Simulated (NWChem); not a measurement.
**HF (hydrogen fluoride) at B3LYP/6-31G(d) (Cartesian functions)**

We compute energy and forces of HF (hydrogen fluoride). 

The calculation is run with NWChem 7.3.0.

1 further run of the same task is left out (set aside as unsound or not needed).

## 1. The molecule

HF: 2 atoms, total charge 0, spin state singlet. SMILES: `F`. The shape is that of a PBE0-D4/def2-TZVP optimisation.

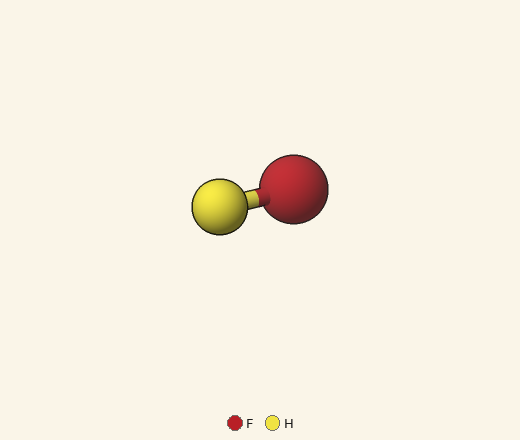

The structure, seen from a chosen angle (fluorine red, hydrogen yellow).

## 2. Energy and gradient at B3LYP/6-31G(d) (Cartesian functions)

The input, a.nw:

```
start a
title "FH gradient"
memory 2200 mb

geometry noautosym nocenter noautoz
F       -0.390000       0.144600      -0.196400
H        0.390000      -0.144600       0.196400
end

basis "ao basis"
* library 6-31G*
end

dft
xc b3lyp
grid xfine
convergence energy 1e-08
iterations 100
mulliken
print medium
end

task dft gradient
```

On the command line:

```console
$ nwchem a.nw > a.out
```

**Question.** What will come out? Wanted: total energy; dipole moment; HOMO energy; LUMO energy; HOMO–LUMO gap; largest force on an atom.

**Answer.** As computed:

Level: B3LYP/6-31G* (Cartesian functions).

```
                quantity          value
            total energy  -100.41997 Eh
           dipole moment         1.84 D
             HOMO energy      -10.27 eV
             LUMO energy        1.81 eV
           HOMO–LUMO gap       12.08 eV
largest force on an atom     0.809 eV/Å
```

**Reading.** The largest force is 0.81 eV/Å: the shape isn't a stationary point for this species at this level. The measured dipole moment is 1.82 D (NIST CCCBDB); the computed value is 0.02 D (1.3 %) too high.

**Sources of the measured values.**

From NIST CCCBDB, for the gas: dipole moment 1.82 D.

Run time: the NWChem run behind this (2 atoms in its input) took 1.4 s on one thread of Intel Xeon Platinum 8375C (Ice Lake). The host was shared with other jobs, which can slow a run.
